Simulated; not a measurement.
# Tl2Pd: a Pd atom hops into a vacancy

One Pd atom is taken out of a 2×2×1 supercell of Tl2Pd. How high is the barrier for its neighbour Pd19, 2.87 Å away, to move into the hole? The program relaxes both ends, then the band.

Program: an electronic-structure code. Level of theory: DFT PBE, plane waves, PAW, scalar-relativistic, no spin polarisation. These are calculated values, not measurements.

## 1. The starting structure

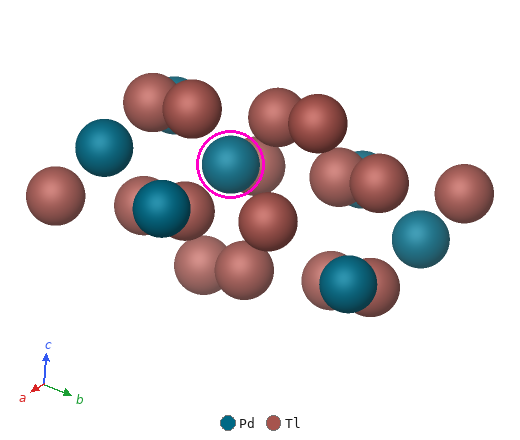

Start, viewed slightly off an axis; palladium blue, thallium brown. Each atom of the cell is drawn once, at one copy chosen for all pictures, so bonds across the cell's faces may be missing. Ringed: Pd19.

The empty site lies at (-0.02, -0.01, 9.99) Å, and Pd19 starts at (-0.03, 0.01, 7.12) Å. All atoms were shaken by about 0.02 Å to break the symmetry.

Structure file:

```xyz
23
Lattice="-6.6668 6.6668 5.7093 6.6668 -6.6668 5.7093 3.3334 3.3334 -2.8546" Properties=species:S:1:pos:R:3 pbc="T T T"
Pd   -0.0052   -0.0203    1.4194
Pd   -0.0009   -0.0142    4.2858
Tl    1.0716    4.4631    0.0042
Tl    2.2081    1.1009    0.0066
Tl    2.2317   -1.1143    2.8466
Tl    1.1211    2.2586    2.8810
Pd    3.3503   -3.3471    4.2684
Pd    3.3593   -3.3457    7.1432
Tl    4.4679    1.1252    2.8575
Tl    5.5382   -2.2531    2.8599
Tl    5.5646   -4.4509    5.7103
Tl    4.4690   -1.1180    5.7084
Pd   -3.3003    3.3117    4.2894
Pd   -3.2877    3.3462    7.1215
Tl   -2.2552    7.7629    2.8628
Tl   -1.1414    4.4476    2.8282
Tl   -1.0883    2.2267    5.7361
Tl   -2.2696    5.5707    5.7280
Pd   -0.0350    0.0127    7.1207
Tl    1.1389    4.4508    5.7259
Tl    2.2360    1.0999    5.6843
Tl    2.2267   -1.0954    8.5822
Tl    1.1040    2.2438    8.5576
```

## 2. Relaxing the ends and the band

crystal.atoms is the first end and neb.final_atoms the second, which differs in Pd19 alone.

input.yaml reads:

```yaml
crystal:
  lattice:
    - [-6.66677, 6.66677, 5.709266]
    - [6.66677, -6.66677, 5.709266]
    - [3.333385, 3.333385, -2.854633]
  atoms:
    - { symbol: Pd, position: [0.12278232, 0.12391917, -0.00382902] }
    - { symbol: Pd, position: [0.37427086, 0.37526948, -0.002271] }
    - { symbol: Tl, position: [0.33509408, 0.08073232, 0.8301848] }
    - { symbol: Tl, position: [0.08314432, 0.16618484, 0.4963447] }
    - { symbol: Tl, position: [0.16572994, 0.4166718, 0.16761095] }
    - { symbol: Tl, position: [0.42169628, 0.3363891, 0.5069454] }
    - { symbol: Pd, position: [0.12278481, 0.62507977, 0.00047803] }
    - { symbol: Pd, position: [0.37465645, 0.87752579, 0.00204738] }
    - { symbol: Tl, position: [0.33464043, 0.58533644, 0.83894393] }
    - { symbol: Tl, position: [0.08147553, 0.66581419, 0.49275123] }
    - { symbol: Tl, position: [0.16627504, 0.9174304, 0.16704872] }
    - { symbol: Tl, position: [0.41607873, 0.83509362, 0.50264806] }
    - { symbol: Pd, position: [0.62403033, 0.12813681, 0.0017172] }
    - { symbol: Pd, position: [0.87463688, 0.37710626, 0.00877418] }
    - { symbol: Tl, position: [0.8329286, 0.08158314, 0.82614778] }
    - { symbol: Tl, position: [0.58125342, 0.16208331, 0.49593323] }
    - { symbol: Tl, position: [0.66934679, 0.42072662, 0.17075718] }
    - { symbol: Tl, position: [0.91943632, 0.33142458, 0.49515409] }
    - { symbol: Pd, position: [0.62455814, 0.62098278, -0.00334423] }
    - { symbol: Tl, position: [0.83526104, 0.58686736, 0.83844019] }
    - { symbol: Tl, position: [0.58030874, 0.66551176, 0.50037012] }
    - { symbol: Tl, position: [0.66945233, 0.91860665, 0.16970281] }
    - { symbol: Tl, position: [0.91773004, 0.83224749, 0.50216687] }
kpoints:
  mp_grid: { grid: [2, 2, 3] }
magnetization:
  spin_polarized: false
scf:
  occupations: { method: fermi_dirac, width: 0.1 }
hamiltonian:
  pseudopotentials: { kind: paw }
  xc: pbe
basis:
  ecutwfc: 420
neb:
  images: 3
  relax_end_points: true
  climbing: true
  f_tol: 0.05
  max_iterations: 40
  order_check: false
  final_atoms:
    - { symbol: Pd, position: [0.12278232, 0.12391917, -0.00382902] }
    - { symbol: Pd, position: [0.37427086, 0.37526948, -0.002271] }
    - { symbol: Tl, position: [0.33509408, 0.08073232, 0.8301848] }
    - { symbol: Tl, position: [0.08314432, 0.16618484, 0.4963447] }
    - { symbol: Tl, position: [0.16572994, 0.4166718, 0.16761095] }
    - { symbol: Tl, position: [0.42169628, 0.3363891, 0.5069454] }
    - { symbol: Pd, position: [0.12278481, 0.62507977, 0.00047803] }
    - { symbol: Pd, position: [0.37465645, 0.87752579, 0.00204738] }
    - { symbol: Tl, position: [0.33464043, 0.58533644, 0.83894393] }
    - { symbol: Tl, position: [0.08147553, 0.66581419, 0.49275123] }
    - { symbol: Tl, position: [0.16627504, 0.9174304, 0.16704872] }
    - { symbol: Tl, position: [0.41607873, 0.83509362, 0.50264806] }
    - { symbol: Pd, position: [0.62403033, 0.12813681, 0.0017172] }
    - { symbol: Pd, position: [0.87463688, 0.37710626, 0.00877418] }
    - { symbol: Tl, position: [0.8329286, 0.08158314, 0.82614778] }
    - { symbol: Tl, position: [0.58125342, 0.16208331, 0.49593323] }
    - { symbol: Tl, position: [0.66934679, 0.42072662, 0.17075718] }
    - { symbol: Tl, position: [0.91943632, 0.33142458, 0.49515409] }
    - { symbol: Pd, position: [0.87432894, 0.87332091, -0.00379039] }
    - { symbol: Tl, position: [0.83526104, 0.58686736, 0.83844019] }
    - { symbol: Tl, position: [0.58030874, 0.66551176, 0.50037012] }
    - { symbol: Tl, position: [0.66945233, 0.91860665, 0.16970281] }
    - { symbol: Tl, position: [0.91773004, 0.83224749, 0.50216687] }
```

Command:

```sh
dft run input.yaml --threads 4 --pin off --max-ram 8192MiB --backend cpu --events-out ev --progress --plain --runs-dir out
```

Output (excerpt; [...] marks lines left out):

```text
Warning: neb: disabling space-group detection — the band's intermediate images generally break the endpoint symmetry, so no spatial operation reduces the k-mesh or symmetrises the density, except that a semilocal band can use its path's symmetry ahead of convergence; time reversal is [...]
Warning: RAYON_NUM_THREADS=4 ignored (pool sized by the plan → 4); use --threads N
[...]
Pseudopotentials: kind: paw
Pseudopotential: Pd, paw, valence charge 18, recommended cutoff 420 eV (normal), Pd.paw
Pseudopotential: Tl, paw, valence charge 13, recommended cutoff 420 eV (normal), Tl.paw
Functional definition: PBE
[...]
parallel-image band execution: 2 concurrent image workers
NEB image 0
Crystal: 23 atoms, lattice volume = 507.506 Å³
Basis set: ecut = 420 eV, 9965 PW (Γ), exchange–correlation on 150×150×80 points (8 copies of the dense FFT grid, shifted against one another)
Bands: 201, of which v1, the nominal top of the filled ones, is band 167 counted from 1 (166 counted from 0)
Symmetry: 1 space group operations
k-points: 8 of 12 (time reversal used)
[...]
SCF iter   1: F=—  HF=-231917.909713 eV  |F-HF|=—  |Δ(HF+E_count)|=         —  Δρ=2.87e-3  dr2=5.80e-2  ethr=1.77e-3  ⟨swp⟩=4.8  Hψ=5547  notcnv=0  defer=51
[...]
NSCF: frozen V_eff on 8 k-points
NEB image 4
[...]
NSCF: frozen V_eff on 8 k-points
NEB end point (image 0): max|allowed force component| = 4.044e-1 eV/Å (the criterion of neb.relax_end_points is 1.000e-2)
NEB end point (image 4): max|allowed force component| = 4.214e-1 eV/Å (the criterion of neb.relax_end_points is 1.000e-2)
NEB image 0, for its relaxation
[...]
NEB image 0, for its relaxation
[...]
NEB image 0, for its relaxation
[...]
SCF iter   3: F=—  HF=-231918.091234 eV  |F-HF|=—  |Δ(HF+E_count)|=   1.43e-2  Δρ=5.68e-4  dr2=5.96e-3  ethr=2.24e-5  ⟨swp⟩=2.1  Hψ=2069  notcnv=0  defer=37
```

## 3. The log goes on

The log, continued (excerpt; [...] marks lines left out):

```text
SCF iter   4: F=—  HF=-231918.090764 eV  |F-HF|=—  |Δ(HF+E_count)|=   4.70e-4  Δρ=2.61e-4  dr2=1.37e-3  ethr=1.79e-6  ⟨swp⟩=2.0  Hψ=1734  notcnv=0  defer=37
[...]
NEB image 0, for its relaxation
[...]
NEB image 0, for its relaxation
[...]
NEB image 0, for its relaxation
[...]
NEB image 0, for its relaxation
[...]
NEB image 0
[...]
NSCF: frozen V_eff on 8 k-points
NEB end point (image 0): relaxed in 53 SCF iterations, 0.185668 eV lower, largest move of an atom 0.097 Å; not tested for a saddle point
NEB image 4, for its relaxation
[...]
NEB image 4, for its relaxation
[...]
NEB image 4, for its relaxation
[...]
NEB image 4, for its relaxation
[...]
NEB image 4, for its relaxation
SCF iter   1: F=—  HF=-231918.107293 eV  |F-HF|=—  |Δ(HF+E_count)|=         —  Δρ=2.46e-3  dr2=3.78e-2  ethr=1.24e-4  ⟨swp⟩=5.0  Hψ=3790  notcnv=0  defer=96
```

## 4. The output, continued

Output, continued (excerpt; [...] marks lines left out):

```text
[...]
SCF iter   2: F=—  HF=-231918.098941 eV  |F-HF|=—  |Δ(HF+E_count)|=   8.35e-3  Δρ=1.38e-3  dr2=1.24e-2  ethr=1.13e-5  ⟨swp⟩=1.8  Hψ=1908  notcnv=0  defer=96
[...]
NEB image 4, for its relaxation
[...]
NEB image 4
[...]
NSCF: frozen V_eff on 8 k-points
NEB end point (image 4): relaxed in 47 SCF iterations, 0.170255 eV lower, largest move of an atom 0.098 Å; not tested for a saddle point
NEB image 1
[...]
NEB image 2
[...]
NEB image 3
[...]
SCF iter   8: F=-231917.075647 eV  HF=-231917.075647 eV  |F-HF|=3.43e-8  |Δ(HF+E_count)|=   3.28e-8  Δρ=2.53e-6  dr2=4.58e-8  ethr=2.99e-11  ⟨swp⟩=4.0  Hψ=4583  notcnv=0
[...]
NEB iter   1: max|band force component| = 2.742e0 eV/Å  barrier→ = 2.1283 eV  barrier← = 2.1283 eV  Δτ_max = 0.2000 Å  (53 SCF iters)
[...]
    - { symbol: Pd, position: [0.6233345163449264, 0.13108474127925313, 0.0017987240375759717] }
    - { symbol: Pd, position: [0.8768705326589368, 0.3694988159339712, -0.0014165480713898004] }
    - { symbol: Tl, position: [0.8303359563927594, 0.06780003318487193, 0.84889494625356] }
    - { symbol: Tl, position: [0.5791166427719392, 0.17155352667501145, 0.5001571577762755] }
    - { symbol: Tl, position: [0.6698782393659015, 0.4327798743598909, 0.1515128299881819] }
    - { symbol: Tl, position: [0.9210850835018438, 0.32903962203088255, 0.5002327088676091] }
    - { symbol: Pd, position: [0.7501006600608647, 0.7503055933105632, 0.00018478506052940514] }
    - { symbol: Tl, position: [0.8340086459334703, 0.5683370574028009, 0.8062936011195087] }
    - { symbol: Tl, position: [0.5784304160840588, 0.668693726357886, 0.4479665114433272] }
    - { symbol: Tl, position: [0.666200975516195, 0.932270591552542, 0.1941279921975522] }
    - { symbol: Tl, position: [0.9218039688534382, 0.8319165855870271, 0.5523768135208078] }
```

Run time: 9.2 min. Hardware: 4 threads of Intel Xeon Platinum 8259CL at 2.50GHz (Skylake/Cascade Lake), shared host; peak memory 3.7 GiB.

## 5. The band, image by image

Images 0 and 4 are the ends. Energies count from image 0; the path length is the program's own measure over all atoms.

| image | path (Å) | energy (eV) | Pd19 x y z (Å) | band force (eV/Å) |
| --- | --- | --- | --- | --- |
| 0 | 0.000 | 0.0000 | 0.04 0.02 7.14 | - |
| 1 | 0.814 | 0.3966 | 0.00 -0.02 7.77 | 0.013 |
| 2* | 1.628 | 0.8547 | 0.00 0.00 8.57 | 0.014 |
| 3 | 2.443 | 0.3962 | 0.01 0.02 9.36 | 0.013 |
| 4 | 3.257 | 0.0000 | -0.03 -0.02 9.99 | - |

The star marks the climbing image.

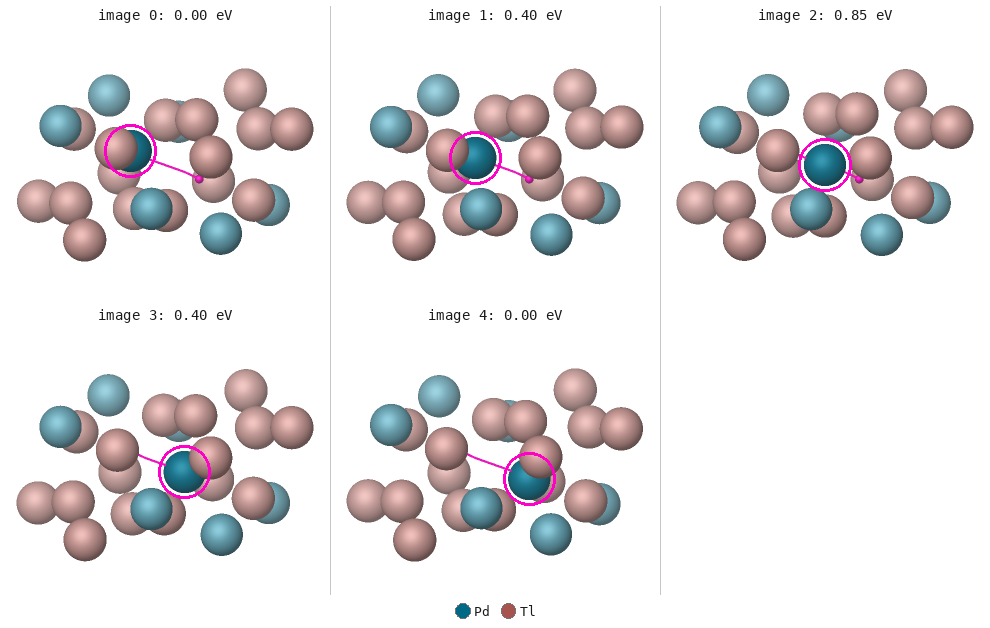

Snapshots along the band, viewed slightly off an axis. Ringed: Pd19. The magenta line is the track of the ringed atom over the whole band, with dots at its ends. Each atom of the cell is drawn once, at one copy chosen for all pictures, so bonds across the cell's faces may be missing; the others are paled.

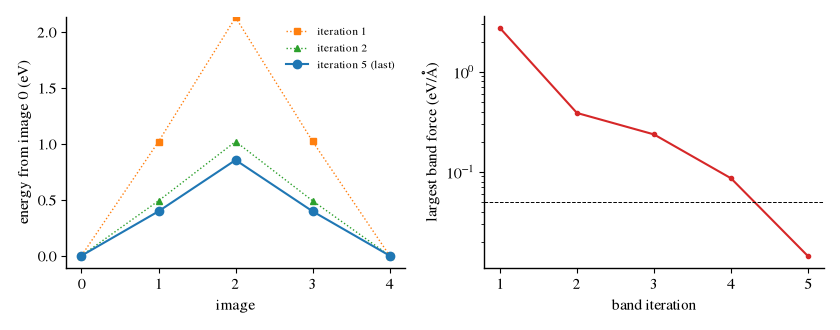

Left: energy of each image for early iterations and the last one (lines only join the points; early values far above the last band run off the scale). Right: the largest band force by iteration, with the threshold dashed.

How the highest energy settled:

| iteration | highest image above image 0 (eV) | largest band force (eV/Å) |
| --- | --- | --- |
| 1 | 2.1283 | 2.742 |
| 2 | 1.0199 | 0.388 |
| 3 | 0.8968 | 0.237 |
| 4 | 0.8601 | 0.086 |
| 5 | 0.8547 | 0.014 |

Positions of all images (Å):

```xyz
23
Lattice="-6.667 6.667 5.709 6.667 -6.667 5.709 3.333 3.333 -2.855" Properties=species:S:1:pos:R:3 pbc="T T T" image=0 dE=0.0000
Pd   -0.020   -0.036    1.422
Pd   -0.006    0.005    4.283
Tl    1.091    4.429   -0.016
Tl    2.177    1.057   -0.019
Tl    2.238   -1.090    2.890
Tl    1.083    2.249    2.856
Pd    3.379   -3.376    4.284
Pd    3.326   -3.307    7.135
Tl    4.425    1.096    2.823
Tl    5.586   -2.250    2.856
Tl    5.610   -4.505    5.684
Tl    4.425   -1.093    5.718
Pd   -3.334    3.338    4.284
Pd   -3.357    3.344    7.142
Tl   -2.268    7.833    2.796
Tl   -1.094    4.431    2.856
Tl   -1.094    2.243    5.728
Tl   -2.238    5.578    5.705
Pd    0.036    0.020    7.144
Tl    1.173    4.392    5.737
Tl    2.276    1.157    5.730
Tl    2.168   -1.065    8.625
Tl    1.124    2.210    8.564
23
Lattice="-6.667 6.667 5.709 6.667 -6.667 5.709 3.333 3.333 -2.855" Properties=species:S:1:pos:R:3 pbc="T T T" image=1 dE=0.3966
Pd    0.033    0.022    1.410
Pd   -0.025   -0.022    4.323
Tl    1.159    4.454   -0.039
Tl    2.167    1.099   -0.087
Tl    2.194   -1.109    2.889
Tl    1.164    2.234    2.963
Pd    3.328   -3.326    4.295
Pd    3.341   -3.340    7.112
Tl    4.356    1.118    2.930
Tl    5.538   -2.235    2.826
Tl    5.650   -4.449    5.627
Tl    4.455   -1.090    5.713
Pd   -3.283    3.289    4.292
Pd   -3.382    3.363    7.121
Tl   -2.253    7.892    2.728
Tl   -1.059    4.390    2.838
Tl   -1.087    2.117    5.836
Tl   -2.267    5.600    5.686
Pd   -0.004   -0.021    7.768
Tl    0.994    4.434    5.749
Tl    2.149    0.969    5.845
Tl    2.342   -1.109    8.616
Tl    1.194    2.377    8.506
23
Lattice="-6.667 6.667 5.709 6.667 -6.667 5.709 3.333 3.333 -2.855" Properties=species:S:1:pos:R:3 pbc="T T T" image=2 dE=0.8547
Pd    0.043    0.030    1.415
Pd   -0.039   -0.032    4.297
Tl    1.153    4.448   -0.037
Tl    2.155    1.092   -0.124
Tl    2.184   -1.116    2.895
Tl    1.182    2.240    2.982
Pd    3.321   -3.314    4.308
Pd    3.350   -3.354    7.114
Tl    4.338    1.118    2.963
Tl    5.543   -2.245    2.840
Tl    5.666   -4.453    5.605
Tl    4.461   -1.090    5.728
Pd   -3.276    3.288    4.302
Pd   -3.387    3.378    7.120
Tl   -2.254    7.913    2.704
Tl   -1.050    4.384    2.858
Tl   -1.076    2.086    5.863
Tl   -2.280    5.614    5.709
Pd    0.002   -0.001    8.566
Tl    0.917    4.459    5.705
Tl    2.095    0.891    5.841
Tl    2.421   -1.127    8.572
Tl    1.242    2.441    8.436
23
Lattice="-6.667 6.667 5.709 6.667 -6.667 5.709 3.333 3.333 -2.855" Properties=species:S:1:pos:R:3 pbc="T T T" image=3 dE=0.3962
Pd    0.029    0.021    1.390
Pd   -0.029   -0.023    4.303
Tl    1.143    4.441   -0.031
Tl    2.173    1.098   -0.104
Tl    2.178   -1.122    2.898
Tl    1.170    2.233    2.945
Pd    3.329   -3.328    4.310
Pd    3.342   -3.342    7.127
Tl    4.354    1.114    2.940
Tl    5.549   -2.245    2.854
Tl    5.648   -4.452    5.638
Tl    4.466   -1.100    5.741
Pd   -3.281    3.303    4.301
Pd   -3.380    3.376    7.130
Tl   -2.242    7.882    2.731
Tl   -1.062    4.399    2.882
Tl   -1.077    2.107    5.840
Tl   -2.270    5.609    5.729
Pd    0.007    0.019    9.363
Tl    0.995    4.441    5.660
Tl    2.143    0.955    5.771
Tl    2.343   -1.102    8.527
Tl    1.188    2.363    8.432
23
Lattice="-6.667 6.667 5.709 6.667 -6.667 5.709 3.333 3.333 -2.855" Properties=species:S:1:pos:R:3 pbc="T T T" image=4 dE=0.0000
Pd    0.008   -0.009    1.430
Pd    0.023    0.033    4.290
Tl    1.099    4.422   -0.032
Tl    2.252    1.081    0.003
Tl    2.246   -1.096    2.873
Tl    1.160    2.273    2.877
Pd    3.347   -3.358    4.287
Pd    3.292   -3.289    7.138
Tl    4.394    1.169    2.882
Tl    5.581   -2.239    2.849
Tl    5.579   -4.431    5.745
Tl    4.418   -1.082    5.710
Pd   -3.306    3.322    4.280
Pd   -3.325    3.328    7.138
Tl   -2.236    7.754    2.841
Tl   -1.092    4.422    2.863
Tl   -1.062    2.166    5.770
Tl   -2.232    5.568    5.711
Pd   -0.031   -0.022    9.987
Tl    1.170    4.396    5.651
Tl    2.210    1.121    5.714
Tl    2.164   -1.061    8.541
Tl    1.061    2.175    8.547
```

## 6. Summary of results

| quantity | value |
| --- | --- |
| relaxation of the ends | 0.186 eV lower, moves up to 0.10 Å; 0.170 eV lower, moves up to 0.10 Å |
| barrier forwards | 0.855 eV |
| barrier backwards | 0.855 eV |
| second end relative to first | 0.000 eV |
| highest image | 2 of 0 to 4, climbing |
| band iterations | 5 |

**Reading.** The barrier from the first end is 0.85 eV, 33 times kT at 300 K; with a typical attempt rate of 10^13 per second that is roughly 10^-1 events a second. The ends differ by 1 meV at most. The input switches the test of curvatures off, so the top was not shown to be a first-order saddle. The top still moved by 5 meV in the last iteration, which bounds the digits to trust. The cell of 23 atoms is small, so the barrier is not converged with size.
